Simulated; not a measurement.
**Run report: CaPd$_{5}$, single-point calculation**

- system: CaPd$_{5}$ (6 atoms in the cell)
- method: DFT PBE, scalar-relativistic, plane waves, PAW, no spin polarisation

The structure derives from an entry of the Crystallography Open Database. Figures and captions count atoms from 1; the log counts them from 0 in places.

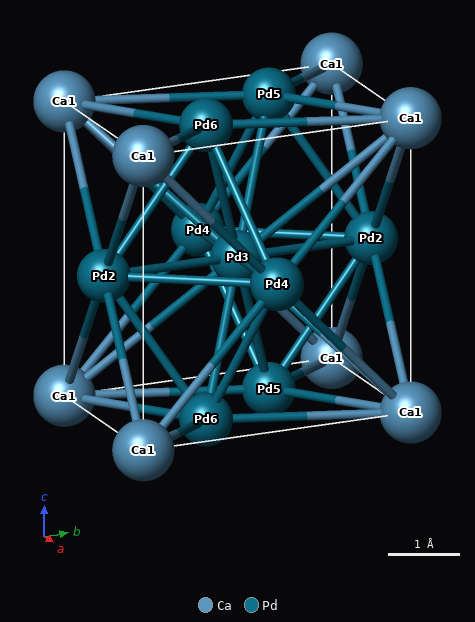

**Figure 1.** The structure as given in the input (ball-and-stick view of the cell of the calculation, seen slightly off an axis; atoms are numbered from 1 in the order of the input).

Results in brief:

- outcome: converged
- space group (tolerance 0.01 Å): P6/mmm (191)
- electrons treated: 100
- free energy: −36682.4933 eV
- Fermi energy: 17.626 eV
- gap on the k-point mesh: none (metallic)
- pressure: 21.73 GPa
- largest force (length of the vector): under 0.001 eV/Å
- hardware: 2 threads of Arm Neoverse N1, 98 GiB of memory available, shared host
- wall time: 41 s (CPU time 80 s)
- peak memory: 0.53 GiB

Notes:

The cell is under a pressure of 22 GPa at this level, so it is not at its equilibrium volume.

Input file:
```yaml
crystal:
  lattice:
    - [5.147, 0.0, 0.0]
    - [-2.5735, 4.4574327533, 0.0]
    - [0.0, 0.0, 4.224]
  atoms:
    - { symbol: Ca, position: [0.0, 0.0, 0.0] }
    - { symbol: Pd, position: [0.5, 0.0, 0.5] }
    - { symbol: Pd, position: [0.5, 0.5, 0.5] }
    - { symbol: Pd, position: [0.0, 0.5, 0.5] }
    - { symbol: Pd, position: [0.3333333333, 0.6666666667, 0.0] }
    - { symbol: Pd, position: [0.6666666667, 0.3333333333, 0.0] }
basis:
  ecutwfc: 420
  fft_grid_basis: typed
kpoints:
  mp_grid: { grid: [9, 9, 8] }
hamiltonian:
  xc: pbe
  pseudopotentials: { kind: paw }
scf:
  occupations: { method: gaussian, width: 0.05 }
output:
  forces: true
  stress: true
  eigenvalues: true
  bader: true
  write_density: true
  volumetric_format: npy
  elf: true
```

Run as:
```bash
dft run input.yaml --threads 2 --pin off --max-ram 4096MiB --backend cpu --events-out ev --progress --plain --runs-dir out
```

Log:
```
Engine: dft, aarch64-unknown-linux-gnu
Pseudopotentials: kind: paw
Pseudopotential: Ca, paw, valence charge 10, recommended cutoff 420 eV (normal), Ca.paw
Pseudopotential: Pd, paw, valence charge 18, recommended cutoff 420 eV (normal), Pd.paw
Functional definition: PBE
  parameter kappa = 0.804
  parameter beta = 0.06672455060314922
  exchange = pbe_x(kappa = kappa, mu = beta*pi^2/3)
  correlation = pbe_c(beta = beta)
Crystal: 6 atoms, lattice volume = 96.909 Å³
Basis set: ecut = 420 eV, 1881 PW (Γ), exchange–correlation on 72×72×60 points (8 copies of the dense FFT grid, shifted against one another)
Bands: 60, of which v1, the nominal top of the filled ones, is band 50 counted from 1 (49 counted from 0)
Symmetry: 24 space group operations
Space group: P6/mmm (ITA 191), of the structure as read, at distance tolerance 4.6e-5 Å
k-points: 60 of 648
Non-local potential: Ca, projectors of the file, l = 0: 3, l = 1: 2, l = 2: 2
Non-local potential: Pd, projectors of the file, l = 0: 2, l = 1: 2, l = 2: 2, l = 3: 1
PAW form: soft (Blöchl's): semilocal exchange-correlation on the pseudo side does not see the compensation charge
PAW one-centre angular grid: Ca, 110 points (default); XC on 64 Gauss nodes
PAW one-centre angular grid: Pd, 590 points (default); XC on 64 Gauss nodes
Initial density: superposition of atomic densities (neutral atoms: chi_scale 0, normalization atom), corrected by the library's trained network
Initial wavefunctions: pseudopotential atomic-orbital guess
Functional: x = pbe(κ = 0.804, μ = 0.2195149727645171), c = pbe(β = 0.06672455060314922)
SCF iter   1: F=—  HF=-36682.497602 eV  |F-HF|=—  |Δ(HF+E_count)|=         —  Δρ=6.79e-3  dr2=4.21e-2  ethr=1.77e-3  ⟨swp⟩=6.8  Hψ=14130  notcnv=0  defer=31
preconditioner: auto → LDOS  [metal: Δε(μ)=0.013 eV  Ē_g=8.769 eV  σ=0.050 eV  W_gap=0.14  n_scr=26 (ndim 8)  ℏωp=28.7 eV  f_vac=0.016  D(μ)=4.92/eV (n_scr^D=46)  β→1.0]
SCF iter   2: F=—  HF=-36682.507758 eV  |F-HF|=—  |Δ(HF+E_count)|=   1.02e-2  Δρ=8.04e-3  dr2=6.46e-2  ethr=4.21e-5  ⟨swp⟩=2.0  Hψ=7257  notcnv=0  defer=180
SCF iter   3: F=—  HF=-36682.493625 eV  |F-HF|=—  |Δ(HF+E_count)|=   1.41e-2  Δρ=1.14e-3  dr2=1.00e-3  ethr=4.21e-5  ⟨swp⟩=2.0  Hψ=5394  notcnv=0  defer=180
SCF iter   4: F=—  HF=-36682.493345 eV  |F-HF|=—  |Δ(HF+E_count)|=   2.80e-4  Δρ=4.70e-4  dr2=3.03e-4  ethr=1.00e-6  ⟨swp⟩=2.1  Hψ=6175  notcnv=0  defer=180
SCF iter   5: F=—  HF=-36682.493290 eV  |F-HF|=—  |Δ(HF+E_count)|=   5.54e-5  Δρ=1.99e-4  dr2=3.70e-5  ethr=3.03e-7  ⟨swp⟩=2.1  Hψ=4559  notcnv=0  defer=180
SCF iter   6: F=—  HF=-36682.493323 eV  |F-HF|=—  |Δ(HF+E_count)|=   3.38e-5  Δρ=3.50e-5  dr2=2.05e-6  ethr=3.70e-8  ⟨swp⟩=2.0  Hψ=4858  notcnv=0  defer=180
SCF iter   7: F=—  HF=-36682.493323 eV  |F-HF|=—  |Δ(HF+E_count)|=   3.29e-7  Δρ=1.81e-5  dr2=3.76e-7  ethr=2.05e-9  ⟨swp⟩=2.0  Hψ=4473  notcnv=0  defer=180
SCF iter   8: F=-36682.493323 eV  HF=-36682.493323 eV  |F-HF|=4.85e-9  |Δ(HF+E_count)|=   5.88e-8  Δρ=2.33e-6  dr2=6.28e-9  ethr=1.00e-10  ⟨swp⟩=9.1  Hψ=13643  notcnv=0
SCF 1 converged in 8 iterations: F = -36682.493323 eV  dr2 = 6.28e-9
  greatest PAW one-centre occupation: 0.999 electrons in one spin orbital (limit 2), on the Pd atom at site 5 (counted from 0), in its partial waves of l = 0
SCF converged after 8 iterations
Free energy (F): -36682.493323 eV
Harris-Foulkes:  -36682.493323 eV  (|F-HF|=4.85e-9)
Internal energy: -36682.487391 eV  (E = F + TS)
E sigma→0 (E₀):  -36682.490357 eV
Entropy (-TS):   -0.005932 eV (-0.989 meV/atom)
Fermi energy:    17.626200 eV
--- Per-component energies (eV) ---
  E_band       = -950.612910
  E_kinetic    = 2867.471819
  E_local      = -11751.523520  (includes V_loc(G=0)·N_el)
  E_nonlocal   = 1146.750635
  E_hartree    = 4871.278480
  E_xc         = -988.960709
  E_vxc        = -1240.531786  (∫ρ·V_xc dr)
  E_paw        = -19611.041285  (= ΣΔE_a)
  E_vpaw       = -1715.339698  (= ΣTr[D̂ρ^β])
  E_aug_tail   = 0.000958  (compensation charges beyond the density's cutoff)
  E_ewald      = -13216.463768
  E_smearing   = -0.005932  (= −TS)
  E_closure    = -0.000000  (closes the sum)
  Σ components = -36682.493323   (vs F -36682.493323, Δ=0.00e0)
--- Forces (eV/Å), atoms counted from 1 ---
  atom   1  Ca     0.00000000     0.00000000     0.00000000
  atom   2  Pd    -0.00000000    -0.00000000     0.00000000
  atom   3  Pd    -0.00000000     0.00000000     0.00000000
  atom   4  Pd     0.00000000     0.00000000     0.00000000
  atom   5  Pd     0.00000000    -0.00000000     0.00000000
  atom   6  Pd    -0.00000000     0.00000000     0.00000000
  max |Σ_I F_I| component: 9.25e-18 eV/Å
--- Stress (GPa, compression-positive) ---
       19.566461      -0.000000       0.000000
        0.000000      19.566461       0.000000
        0.000000       0.000000      26.045667
  P = ⅓ Tr σ = 21.7262 GPa (217.262 kbar)
--- Band table (eV; the first three rows and the last of 60) ---
  k-point 0: bands = ["-66.9165", "-66.8398", "-66.8398", "-66.6284", "-66.6279", "-33.1157", "-32.9487", "-32.7299", "-32.7299", "-32.5966", "-32.5966", "-32.5672", "-32.4015", "-32.4015", "-32.3311", "-32.3311", "-32.2909", "-32.2860", "-32.2398", "-32.2398", "-22.5781", "-3.6337", "-3.6337", "-3.6324", "10.1207", "11.5539", "12.6932", "12.6932", "12.7332", "12.8378", "12.8378", "13.3534", "13.5726", "13.5726", "14.3150", "14.4058", "14.4058", "14.9395", "14.9395", "15.3340", "15.5311", "15.5311", "16.1317", "16.2319", "16.2319", "16.5638", "16.5638", "17.9084", "17.9084", "18.0883", "19.7826", "20.2072", "20.6135", "20.6135", "21.0525", "21.0525", "21.3502", "22.7463", "22.7463", "25.9452"]
  k-point 1: bands = ["-66.9152", "-66.8398", "-66.8398", "-66.6293", "-66.6284", "-33.1338", "-32.9246", "-32.7269", "-32.7269", "-32.6147", "-32.6147", "-32.5480", "-32.4010", "-32.4010", "-32.3125", "-32.3125", "-32.3116", "-32.2909", "-32.2435", "-32.2435", "-22.5778", "-3.6386", "-3.6335", "-3.6335", "10.2606", "11.6723", "12.3279", "12.7886", "12.7886", "12.8160", "12.8160", "13.3731", "13.3731", "13.3884", "14.6507", "14.6507", "14.7290", "14.7290", "14.8686", "15.2024", "15.8217", "15.8217", "16.1219", "16.2428", "16.2428", "16.6496", "16.6496", "17.5829", "17.5829", "18.0885", "18.9367", "20.1829", "20.4947", "20.4947", "20.8903", "20.8903", "21.6820", "23.1530", "23.1530", "25.9608"]
  k-point 2: bands = ["-66.9118", "-66.8398", "-66.8398", "-66.6328", "-66.6284", "-33.1734", "-32.8559", "-32.7196", "-32.7196", "-32.6514", "-32.6514", "-32.5060", "-32.3997", "-32.3997", "-32.3836", "-32.2908", "-32.2748", "-32.2748", "-32.2526", "-32.2526", "-22.5771", "-3.6533", "-3.6332", "-3.6332", "10.6279", "11.7433", "12.0341", "12.6307", "12.6307", "13.0378", "13.0378", "13.3004", "13.3004", "13.4727", "14.5101", "14.5101", "14.8718", "14.8832", "14.8832", "15.8561", "16.0986", "16.2678", "16.2678", "16.2689", "16.2689", "16.8414", "16.8414", "16.9960", "16.9960", "17.3827", "18.0887", "20.0972", "20.1493", "20.1493", "20.5507", "20.5507", "22.1704", "24.0837", "24.0837", "26.0223"]
  k-point 59: bands = ["-66.8734", "-66.8734", "-66.8398", "-66.6331", "-66.6331", "-32.9641", "-32.9641", "-32.6949", "-32.6773", "-32.6773", "-32.6051", "-32.5035", "-32.4871", "-32.4871", "-32.3787", "-32.3787", "-32.2597", "-32.2509", "-32.2509", "-32.2368", "-22.5751", "-3.6706", "-3.6338", "-3.6338", "12.3366", "12.3366", "12.7679", "12.9624", "12.9624", "12.9741", "13.1892", "13.4725", "13.4725", "13.9334", "13.9334", "14.4269", "14.4269", "14.9811", "14.9811", "15.0773", "15.4277", "15.4792", "15.8981", "16.3400", "16.3400", "16.3604", "16.4207", "16.4207", "16.6754", "17.4481", "17.4481", "18.7166", "18.7166", "19.3925", "20.0106", "22.5780", "22.5780", "22.8793", "22.8793", "23.1983"]
--- Bader charges: 6 sites ---
  site symbol  charge [e]  shift [e]
     0     Ca      1.3922     0.0001
     1     Pd     -0.2588     0.0001
     2     Pd     -0.2588     0.0001
     3     Pd     -0.2588     0.0001
     4     Pd     -0.3079     0.0001
     5     Pd     -0.3079     0.0001
  estimated error of the sums over rays = 3.8e-4 e
```

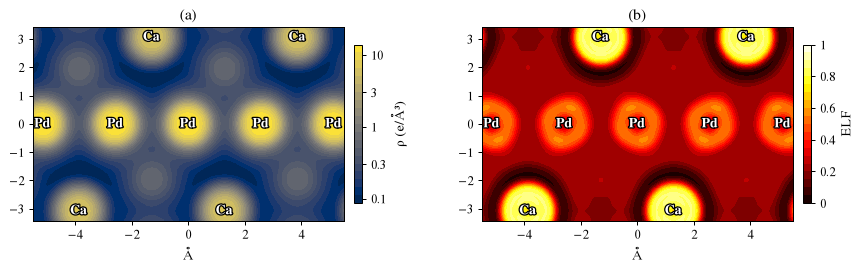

**Figure 2.** (a) valence pseudo-density; (b) electron localisation function on the (101) plane of the conventional cell. Atoms in the plane: Ca and Pd. Pd–Pd (2.57 Å): the density is about 0.41 e/Å³ at the midpoint; the ELF is about 0.20 at the midpoint; no shared electron pair. Ca–Pd (3.33 Å): ρ at the midpoint is about 0.11 e/Å³, with its minimum of 0.09 e/Å³ about 1.5 Å from Ca; the ELF is about 0.15 at the midpoint (no localised pair between them). Away from the nuclei the density in this plane falls to 0.09 e/Å³ at its lowest. The strong features right at Ca and Pd lie inside the PAW spheres (semicore, d or f shells) and say nothing about bonding. Core electrons are frozen (PAW), so the fields are smoothed inside the atomic spheres.
